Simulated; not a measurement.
# Angle-resolved view of trilayer Nb2CS2

Aim: the bands that angle-resolved photoemission would see on trilayer Nb2CS2, and the vacuum level.

Program: an electronic-structure code. Level of theory: DFT, PBEsol, plane-wave PAW, default files, scalar-relativistic. Results are calculated unless marked as measured.

### 1. The starting structure

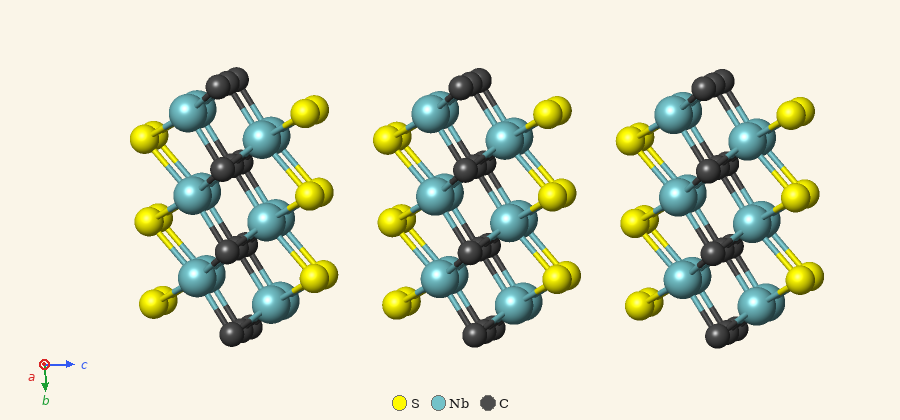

Start, viewed from the side, with the c axis across the page; sulfur yellow, niobium teal, carbon dark grey. 2×3×1 cells are drawn. Some periodic images of atoms are drawn too.

The cell holds 15 atoms: 6 S, 6 Nb and 3 C. Its edges and angles: a = 3.269 Å, b = 3.269 Å, c = 37.786 Å, α = 90.0°, β = 90.0°, γ = 120.0°. It derives from Nb2CS2. How the cell was made: sheets cut from a layered crystal; 3 sheets. Regions: L1, 1 atom (1 S); L2, 1 atom (1 Nb); L3, 1 atom (1 C); mid, 3 atoms (2 Nb and 1 C); rest, 9 atoms (3 Nb, 5 S and 1 C). Vacuum lies along c.

### 2. Layer-resolved bands, DOS and potential

The main run: bands along the zone's path, each state's share in the top and middle regions, the DOS and the planar potential.

input.yaml reads:

```yaml
crystal:
  lattice:
    - [3.269, 0.0, 0.0]
    - [-1.6345, 2.831037045, 0.0]
    - [0.0, 0.0, 37.786302]
  atoms:
    - { symbol: S, position: [0.6666666667, 0.3333333333, 0.7904193204] }
    - { symbol: Nb, position: [0.3333333333, 0.6666666667, 0.7475167698] }
    - { symbol: C, position: [0.0, 0.0, 0.7166465234] }
    - { symbol: Nb, position: [0.6666666667, 0.3333333333, 0.6856866003] }
    - { symbol: S, position: [0.3333333333, 0.6666666667, 0.6430136322] }
    - { symbol: S, position: [0.6666666667, 0.3333333333, 0.5735055279] }
    - { symbol: Nb, position: [0.3333333333, 0.6666666667, 0.5309809983] }
    - { symbol: C, position: [0.0, 0.0, 0.5] }
    - { symbol: Nb, position: [0.6666666667, 0.3333333333, 0.4690190017] }
    - { symbol: S, position: [0.3333333333, 0.6666666667, 0.4264944721] }
    - { symbol: S, position: [0.6666666667, 0.3333333333, 0.3569863678] }
    - { symbol: Nb, position: [0.3333333333, 0.6666666667, 0.3143133997] }
    - { symbol: C, position: [0.0, 0.0, 0.2833534766] }
    - { symbol: Nb, position: [0.6666666667, 0.3333333333, 0.2524832302] }
    - { symbol: S, position: [0.3333333333, 0.6666666667, 0.2095806796] }
kpoints:
  mp_grid: { grid: [12, 12, 1] }
scf:
  occupations: { method: fermi_dirac, width: 0.02 }
  n_extra_bands: 13
hamiltonian:
  xc: pbesol
  pseudopotentials: { kind: paw }
output:
  forces: true
  write_potential: true
  volumetric_format: []
  efg: { contact_densities: true }
  dos:
    projected: true
    de: 0.05
    e_range: [-30, 12]
    method: { smearing: { sigma: 0.12, scheme: gaussian } }
  eigenstates:
    kpoints:
      - [0.33333333, 0.33333333, 0.0]
      - [0.3125, 0.3125, 0.0]
      - [0.29166667, 0.29166667, 0.0]
      - [0.27083333, 0.27083333, 0.0]
      - [0.25, 0.25, 0.0]
      - [0.22916667, 0.22916667, 0.0]
      # [... 30 more points ...]
      - [0.375, 0.25, 0.0]
      - [0.35416667, 0.29166667, 0.0]
    e_range: [-8.0, 6.0]
    unfold:
      supercell_matrix: [[1, 0, 0], [0, 1, 0], [0, 0, 1]]
      layers:
        axis: 3
        edges: [0.103722, 0.267918, 0.441661, 0.558339, 0.732081, 0.896277]
```

Command:

```bash
dft run input.yaml --threads 8 --pin off --max-ram 20480MiB --backend cpu --events-out ev --progress --plain --runs-dir out
```

Numbers of over 12 decimals in the logs are rounded to 6 here.

Output:

```text
scf.n_extra_bands = 13 over 63 filled bands (N_el = 126.0): the run solves 76 bands
Nb: output.efg is read without spin–orbit coupling, which moves field gradients at and beside such atoms by some per cent and up to a factor of two; PAW files take it under magnetization.noncollinear and magnetization.spin_orbit
Engine: dft, aarch64-unknown-linux-gnu
Pseudopotentials: kind: paw
Pseudopotential: S, paw, valence charge 6, recommended cutoff 420 eV (normal), S.paw
Pseudopotential: Nb, paw, valence charge 13, recommended cutoff 420 eV (normal), Nb.paw
Pseudopotential: C, paw, valence charge 4, recommended cutoff 420 eV (normal), C.paw
Functional definition: PBEsol
  exchange = pbesol_x
  correlation = pbesol_c
Crystal: 15 atoms, lattice volume = 349.699 Å³
Basis set: ecut = 420 eV, 6955 PW (Γ), exchange–correlation on 48×48×512 points (8 copies of the dense FFT grid, shifted against one another)
Bands: 76, of which v1, the nominal top of the filled ones, is band 63 counted from 1 (62 counted from 0)
Symmetry: 12 space group operations
Space group: P-3m1 (ITA 164), of the structure as read, at distance tolerance 7.0e-5 Å
k-points: 19 of 144
Non-local potential: S, projectors of the file, l = 0: 2, l = 1: 2, l = 2: 2
Non-local potential: Nb, projectors of the file, l = 0: 3, l = 1: 2, l = 2: 2, l = 3: 1
Non-local potential: C, projectors of the file, l = 0: 2, l = 1: 2, l = 2: 1
PAW form: soft (Blöchl's): semilocal exchange-correlation on the pseudo side does not see the compensation charge
PAW frozen core: S, regenerated for the run's functional, and the local potential with it (the file was generated under x = pbe(κ = 0.804, μ = 0.219515), c = pbe(β = 0.066725))
PAW frozen core: Nb, regenerated for the run's functional, and the local potential with it (the file was generated under x = pbe(κ = 0.804, μ = 0.219515), c = pbe(β = 0.066725))
PAW frozen core: C, regenerated for the run's functional, and the local potential with it (the file was generated under x = pbe(κ = 0.804, μ = 0.219515), c = pbe(β = 0.066725))
PAW one-centre angular grid: S, 110 points (default); XC on 64 Gauss nodes
PAW one-centre angular grid: Nb, 590 points (default); XC on 64 Gauss nodes
PAW one-centre angular grid: C, 110 points (default); XC on 64 Gauss nodes
Initial density: superposition of atomic densities (neutral atoms: chi_scale 0, normalization atom), corrected by the library's trained network
Initial wavefunctions: pseudopotential atomic-orbital guess
Functional: x = pbesol(κ = 0.804, μ = 0.123457), c = pbesol(β = 0.046)
SCF iter   1: F=—  HF=-33036.674309 eV  |F-HF|=—  |Δ(HF+E_count)|=         —  Δρ=5.17e-3  dr2=4.33e-1  ethr=1.77e-3  ⟨swp⟩=8.9  Hψ=7200  notcnv=0  defer=7
preconditioner: auto → LDOS  [metal: Δε(μ)=0.032 eV  Ē_g=7.307 eV  σ=0.020 eV  W_gap=0.38  n_scr=68 (ndim 8)  ℏωp=17.5 eV  f_vac=0.341  D(μ)=4.12/eV (n_scr^D=16)  β→1.0]
SCF iter   2: F=—  HF=-33036.664204 eV  |F-HF|=—  |Δ(HF+E_count)|=   1.01e-2  Δρ=3.26e-3  dr2=1.27e-1  ethr=3.44e-4  ⟨swp⟩=2.0  Hψ=2458  notcnv=0  defer=69
SCF iter   3: F=—  HF=-33036.652136 eV  |F-HF|=—  |Δ(HF+E_count)|=   1.21e-2  Δρ=5.98e-4  dr2=1.91e-3  ethr=1.01e-4  ⟨swp⟩=2.3  Hψ=2160  notcnv=0  defer=79
SCF iter   4: F=—  HF=-33036.651746 eV  |F-HF|=—  |Δ(HF+E_count)|=   3.90e-4  Δρ=1.53e-4  dr2=1.89e-4  ethr=1.52e-6  ⟨swp⟩=3.0  Hψ=2692  notcnv=0  defer=79
SCF iter   5: F=—  HF=-33036.651756 eV  |F-HF|=—  |Δ(HF+E_count)|=   1.04e-5  Δρ=3.64e-5  dr2=2.93e-5  ethr=1.50e-7  ⟨swp⟩=2.2  Hψ=2053  notcnv=0  defer=79
SCF iter   6: F=—  HF=-33036.651642 eV  |F-HF|=—  |Δ(HF+E_count)|=   1.14e-4  Δρ=1.49e-5  dr2=6.54e-6  ethr=2.33e-8  ⟨swp⟩=2.4  Hψ=2198  notcnv=0  defer=79
SCF iter   7: F=—  HF=-33036.651642 eV  |F-HF|=—  |Δ(HF+E_count)|=   5.57e-8  Δρ=5.58e-6  dr2=3.01e-7  ethr=5.19e-9  ⟨swp⟩=2.2  Hψ=1748  notcnv=0  defer=79
SCF iter   8: F=-33036.651642 eV  HF=-33036.651642 eV  |F-HF|=9.47e-9  |Δ(HF+E_count)|=   1.92e-8  Δρ=2.26e-6  dr2=2.60e-8  ethr=7.94e-11  ⟨swp⟩=18.8  Hψ=12747  notcnv=0
SCF 1 converged in 8 iterations: F = -33036.651642 eV  dr2 = 2.60e-8
  greatest PAW one-centre occupation: 0.998 electrons in one spin orbital (limit 2), on the Nb atom at site 13 (counted from 0), in its partial waves of l = 0
NSCF: frozen V_eff on 38 k-points
WARN: The input density's exchange-correlation potential varies sharply where the density is thin. Do not read a vacuum level from v_tot or v_xc, or from such a field of the output density. On a cell that repeats whose density bears no net charge and no dipole along the vacuum's axis use v_es (v_loc + v_h of the components); under efield.dipole_correction with no amplitude use v_es + v_field, which holds any external [...]
SCF converged after 8 iterations
Free energy (F): -33036.651642 eV
Harris-Foulkes:  -33036.651642 eV  (|F-HF|=9.47e-9)
Internal energy: -33036.643718 eV  (E = F + TS)
E sigma→0 (E₀):  -33036.647680 eV
Entropy (-TS):   -0.007924 eV (-0.528 meV/atom)
Fermi energy:    6.538175 eV
--- Per-component energies (eV) ---
  E_band       = -1400.020366
  E_kinetic    = 3279.708176
  E_local      = -139012.836571  (includes V_loc(G=0)·N_el)
  E_nonlocal   = 968.684094
  E_hartree    = 68023.526118
  E_xc         = -1774.516504
  E_vxc        = -1987.480585  (∫ρ·V_xc dr)
  E_paw        = -21891.850496  (= ΣΔE_a)
  E_vpaw       = -695.159453  (= ΣTr[D̂ρ^β])
  E_aug_tail   = 0.000064  (compensation charges beyond the density's cutoff)
  E_ewald      = 57369.074149
  E_core_change = 1.567251  (= ΣΔE_core)
  E_smearing   = -0.007924  (= −TS)
  E_closure    = 0.000000  (closes the sum)
  Σ components = -33036.651642   (vs F -33036.651642, Δ=0.00e0)
--- Forces (eV/Å), atoms counted from 1 ---
  atom   1  S      0.00000000    -0.00000000     0.01626553
  atom   2  Nb     0.00000000     0.00000000     0.27429575
  atom   3  C      0.00000000     0.00000000     0.03623552
  atom   4  Nb     0.00000000    -0.00000000    -0.09162819
  atom   5  S     -0.00000000     0.00000000     0.00957533
  atom   6  S      0.00000000    -0.00000000     0.05045189
  atom   7  Nb     0.00000000     0.00000000    -0.00783655
  atom   8  C      0.00000000    -0.00000000     0.00000000
  atom   9  Nb    -0.00000000    -0.00000000     0.00783655
  atom  10  S      0.00000000     0.00000000    -0.05045189
  atom  11  S      0.00000000    -0.00000000    -0.00957533
  atom  12  Nb     0.00000000     0.00000000     0.09162819
  atom  13  C     -0.00000000     0.00000000    -0.03623552
  atom  14  Nb     0.00000000    -0.00000000    -0.27429575
  atom  15  S     -0.00000000     0.00000000    -0.01626553
  max |Σ_I F_I| component: 1.85e-17 eV/Å
--- PAW observables at the nuclei: V_zz in 10²¹ V/m², potentials from the cell's mean, atoms counted from 1 ---
  atom   1  S  V_zz =    -3.966964   η = 0.0000   by run symmetry: allowed
            electrostatic potential = -1632.460232 V   contact ρ = 19703.683576 e/Å³
  atom   2  Nb V_zz =    -3.346679   η = 0.0000   by run symmetry: allowed
            electrostatic potential = -6131.458040 V   contact ρ = 540033.952157 e/Å³
  atom   3  C  V_zz =    +0.257566   η = 0.0000   by run symmetry: allowed
            electrostatic potential = -413.210769 V   contact ρ = 862.413288 e/Å³
  atom   4  Nb V_zz =    -3.388804   η = 0.0000   by run symmetry: allowed
            electrostatic potential = -6131.473094 V   contact ρ = 540033.738081 e/Å³
  atom   5  S  V_zz =    -2.363518   η = 0.0000   by run symmetry: allowed
            electrostatic potential = -1632.396872 V   contact ρ = 19704.132877 e/Å³
  atom   6  S  V_zz =    -2.364492   η = 0.0000   by run symmetry: allowed
            electrostatic potential = -1632.435905 V   contact ρ = 19704.000913 e/Å³
  atom   7  Nb V_zz =    -3.425044   η = 0.0000   by run symmetry: allowed
            electrostatic potential = -6131.521427 V   contact ρ = 540033.706948 e/Å³
  atom   8  C  V_zz =    +0.248678   η = 0.0000   by run symmetry: allowed
            electrostatic potential = -413.243784 V   contact ρ = 862.427234 e/Å³
  atom   9  Nb V_zz =    -3.425044   η = 0.0000   by run symmetry: allowed
            electrostatic potential = -6131.521427 V   contact ρ = 540033.706948 e/Å³
  atom  10  S  V_zz =    -2.364492   η = 0.0000   by run symmetry: allowed
            electrostatic potential = -1632.435905 V   contact ρ = 19704.000913 e/Å³
  atom  11  S  V_zz =    -2.363518   η = 0.0000   by run symmetry: allowed
            electrostatic potential = -1632.396872 V   contact ρ = 19704.132877 e/Å³
  atom  12  Nb V_zz =    -3.388804   η = 0.0000   by run symmetry: allowed
            electrostatic potential = -6131.473094 V   contact ρ = 540033.738081 e/Å³
  atom  13  C  V_zz =    +0.257566   η = 0.0000   by run symmetry: allowed
            electrostatic potential = -413.210769 V   contact ρ = 862.413288 e/Å³
  atom  14  Nb V_zz =    -3.346679   η = 0.0000   by run symmetry: allowed
            electrostatic potential = -6131.458040 V   contact ρ = 540033.952157 e/Å³
  atom  15  S  V_zz =    -3.966964   η = 0.0000   by run symmetry: allowed
            electrostatic potential = -1632.460232 V   contact ρ = 19703.683576 e/Å³
--- Band table (eV; the first three rows and the last of 19) ---
  k-point 0: bands = [... 59 lower, 5.7171, 6.3616, 6.4016, 6.4016, 6.4928, 6.4928, 6.5688, 6.5688, ... 9 higher]
  k-point 1: bands = [... 59 lower, 5.7165, 6.0666, 6.0949, 6.1715, 6.6653, 6.7428, 6.8309, 6.9014, ... 9 higher]
  k-point 2: bands = [... 59 lower, 5.3764, 5.4849, 5.5889, 5.7376, 6.8879, 6.9452, 7.0331, 7.2297, ... 9 higher]
  k-point 18: bands = [... 59 lower, 3.8080, 7.0830, 7.2665, 7.3551, 7.3551, 7.3584, 7.3584, 7.4079, ... 9 higher]
```

Run time: 16 s. Hardware: 8 threads of Arm Neoverse V1, shared host; peak memory 1.8 GiB.

This step gave:

```
free energy                                    : -33036.6516 eV
energy at zero smearing                        : -33036.6477 eV
smearing term TS                               : 0.007924 eV
Fermi energy                                   : 6.538 eV
symmetry operations                            : 12
zero of energy                                 : Fermi level
share of occupied states in no projected shell : 0.0082 of the occupied states in the window
DOS at the Fermi level                         : 5.099 states/eV/cell
work function, upper face                      : 5.641 eV
work function, lower face                      : 5.641 eV
```

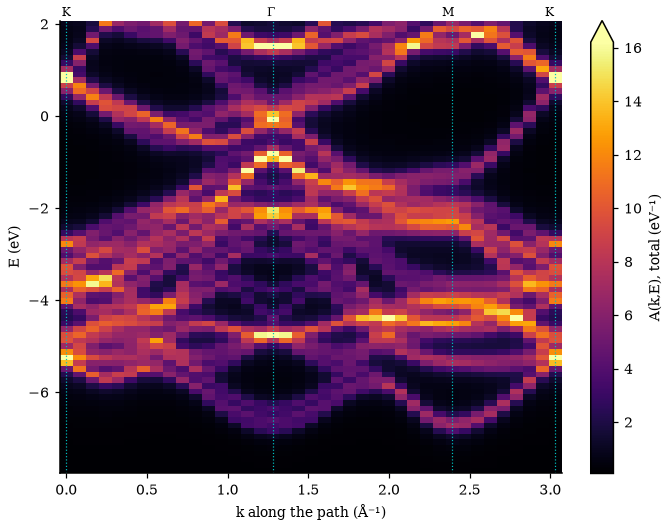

A(k,E), total over k along the path and E. Zero: Fermi level.

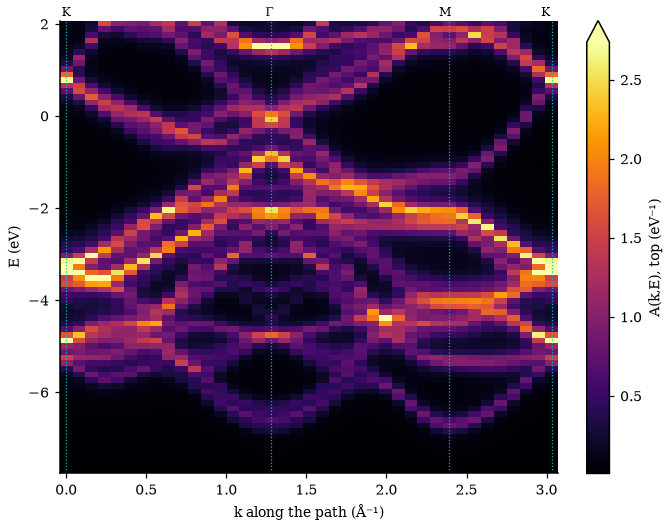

A(k,E), top over k along the path and E. Zero: Fermi level.

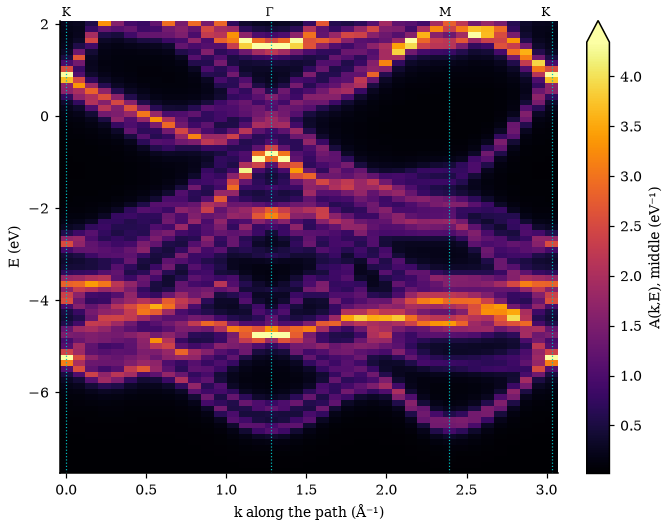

A(k,E), middle over k along the path and E. Zero: Fermi level.

Peaks of A(k,E) at the labelled points: for each region the eleven nearest the zero at most, each over 6 % of that point's highest, and the highest may be left out; weight and spread sum the levels within three half widths or 0.3 eV, so near peaks share levels. Peaks of the spectral function, the first 40 of 81 rows:

```csv
point,weight on,E (eV),A (1/eV),weight near the peak,rms spread of levels (eV)
K,total,-5.28,20.82,8,0.065
K,total,-4.84,10.35,5,0.157
K,total,-4.74,9.647,4,0.076
K,total,-3.96,13.9,5,0.119
K,total,-3.64,11.41,5,0.136
K,total,-3.36,10.38,6,0.169
K,total,-3.24,9.975,4,0.074
K,total,-2.74,13.11,4,0.016
K,total,0.84,21.04,9,0.111
K,top,-5.28,1.549,0.483,0.039
K,top,-4.84,3.026,0.958,0.04
K,top,-3.64,1.582,1.123,0.133
K,top,-3.34,3.626,1.764,0.089
K,top,-3.24,3.908,1.715,0.074
K,top,0.82,2.849,1.154,0.097
K,middle,-5.28,5.259,1.852,0.052
K,middle,-4.7,1.694,0.494,0.047
K,middle,-3.96,3.124,1.169,0.123
K,middle,-3.62,2.925,0.9,0.034
K,middle,-2.74,2.816,0.884,0.016
K,middle,0.56,1.71,0.438,0.107
K,middle,0.88,6.191,2.125,0.043
Γ,total,-4.74,18.61,6,0.02
Γ,total,-4.36,4.526,1,0
Γ,total,-3.76,3.657,1,0
Γ,total,-3,3.746,1,0
Γ,total,-2.1,18.68,7,0.103
Γ,total,-1.56,4.489,1,0
Γ,total,-0.86,21.9,7,0.022
Γ,total,-0.04,16.34,8,0.103
Γ,total,0.38,5.188,2,0.117
Γ,total,1.52,19.12,6,0.01
Γ,top,-4.76,1.823,0.561,0.002
Γ,top,-4.36,0.411,0.087,0
Γ,top,-3.76,0.607,0.172,0
Γ,top,-3,0.804,0.225,0
Γ,top,-2.36,1.063,1.167,0.115
Γ,top,-2.1,3.041,1.167,0.115
Γ,top,-1.56,0.704,0.16,0
Γ,top,-0.86,2.838,0.876,0.013
```

The DOS has structure finer than the step of the table below, so its rows give means over 1 eV, whole bins alone (the curve runs from -15.9 to 1.77 eV). Peaks (eV: height): total -12.3: 13.8, -4.4: 20.9, -2.5: 14.5, 1.7: 14.2; S 3p -5.2: 6.42, -4.4: 5.31, -2.2: 8.47, 0.1: 1.90; Nb 4d -4.4: 8.56, -2.5: 4.61, 1.0: 3.84, 1.7: 11.5; C 2p -4.4: 6.18; S 3s -12.3: 10.7.

* holds the states left over by the projection beside any projected weight of its own. Table of DOS by E, zero at the Fermi level; means over each step; 7 of 8 lines; values in states/eV/cell:

```csv
E (eV),total,S 3p,Nb 4d,C 2p,S 3s,C 2s,Nb 5s
-15,0,0,0,0,0,0,3.4e-6
-14,0.899,0.0136,0.0172,0.00298,0.549,0.0157,0.293
-13,6.07,0.146,0.600,0.0246,4.33,0.0663,0.835
-12,5.03,0.0777,0.818,0.00805,3.89,0.0425,0.145
-11,5.99,0.0325,1.37,0.0109,0.550,3.27,0.537
-10,0.00561,3.2e-5,1.0e-3,0,0.00100,0.00322,1.3e-4
-9,0,0,0,0,0,0,0
-8,0,0,0,0,0,0,0
-7,0.569,0.144,0.216,0.128,0.00981,0.00155,0.0643
-6,5.12,1.23,1.85,1.34,0.154,0.0180,0.454
-5,11.5,4.27,3.95,2.48,0.171,0.0348,0.425
-4,14.2,4.39,5.55,3.57,0.183,0.0570,0.0874
-3,10.3,5.71,3.44,0.588,0.262,0.0648,0.0764
-2,11.0,6.60,3.12,0.598,0.275,0.101,0.100
-1,5.48,2.49,2.23,0.542,0.0448,0.0170,0.0271
0,4.25,1.43,2.34,0.347,0.0175,0.0114,0.0158
1,4.48,0.843,3.21,0.266,0.0251,0.0148,0.0270
```

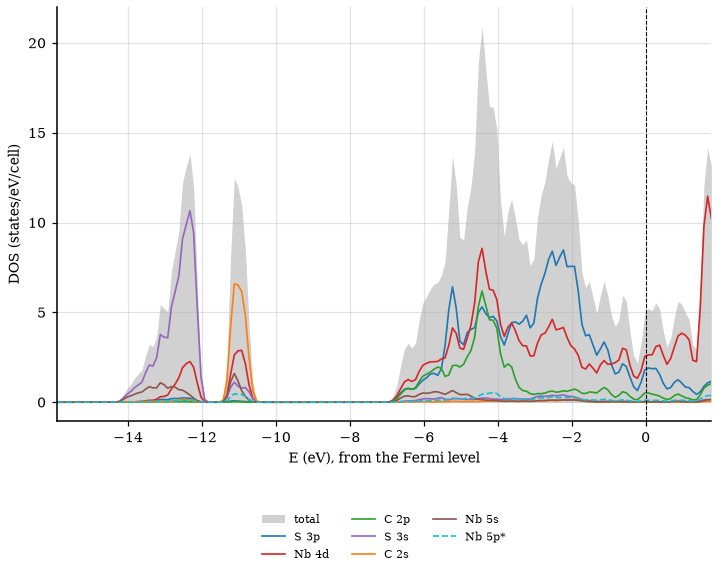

DOS, plotted against E.

This run's widths, added to any smearing of the DOS itself: Gaussian 0.6 eV, Lorentzian 0.2 eV plus 0.03 an eV of depth. The intensity by binding energy, zero at the Fermi level; values in % of the maximum within 13 eV:

```
binding energy (eV)  21.2 eV  60 eV  1486.7 eV  5414.7 eV  9251.7 eV
                  0     15.5   12.7       15.9       5.56       3.41
                  2     57.2   72.1       69.4       27.1       18.5
                  4     89.3   89.4       80.5       29.5       19.1
                  6     33.6   32.9       32.2       15.0       12.0
                  8     1.87   2.55       2.84       1.75       1.55
                 10     2.63   7.22       8.02       5.91       5.53
                 12        -   35.5       66.9       64.9       64.4
                 14        -   7.99       18.1       19.5       20.2
```

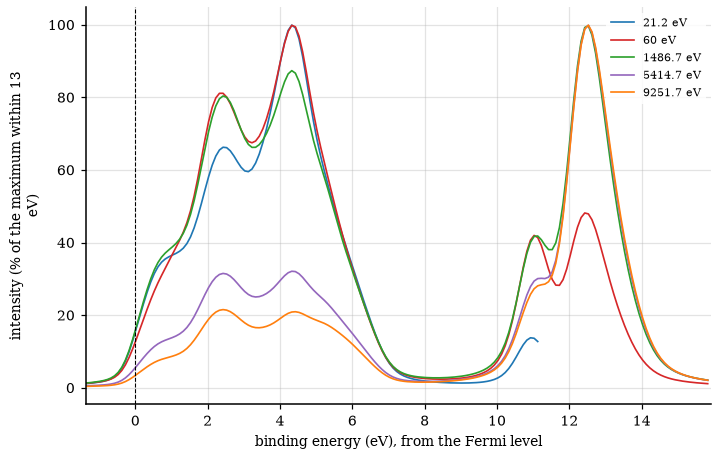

Intensity, plotted against binding energy.

Maxima picked by a test of local sharpness, so broad peaks and shoulders can be missing; peaks within 0.45 eV of a curve's cut are left out. Valence peaks, by row:

```csv
photon energy (eV),binding energy (eV),height (% of the maximum within 13 eV),main shell,its share (%)
21.2,4.35,100,Nb 4d,64.92
21.2,2.45,66.33,Nb 4d,65.7
60,12.45,48.27,S 3s,81.75
60,11.05,42.06,C 2s,69.92
60,4.35,100,C 2p,38.7
60,2.35,81.26,S 3p,66.52
1487,12.5,100,S 3s,85.3
1487,11.1,41.95,S 3s,34.43
1487,4.35,87.39,Nb 4d,71.4
1487,2.45,80.43,Nb 4d,52.36
5415,12.5,100,S 3s,92.14
5415,4.35,32.15,Nb 4d,61.72
5415,2.45,31.51,Nb 4d,42.55
9252,12.5,100,S 3s,92.79
9252,4.4,20.97,Nb 4d,51.38
9252,2.45,21.54,Nb 4d,33.99
```

[end of part 1 of 2]

[Logs are printed without paths, hosts, clocks, repeated set-up lines and the standing remarks that a program may print on its own settings, such as how far it seeks lower states.]

[Hosts, paths, dates, database ids (printed as entryN), source tags and the programs' standing remarks are cut or masked in the printed files.]

[Maps of the electrostatic potential energy from the program leave out the sawtooth potential of an applied field or a dipole correction, so their vacuum need not be flat; work functions include it.]
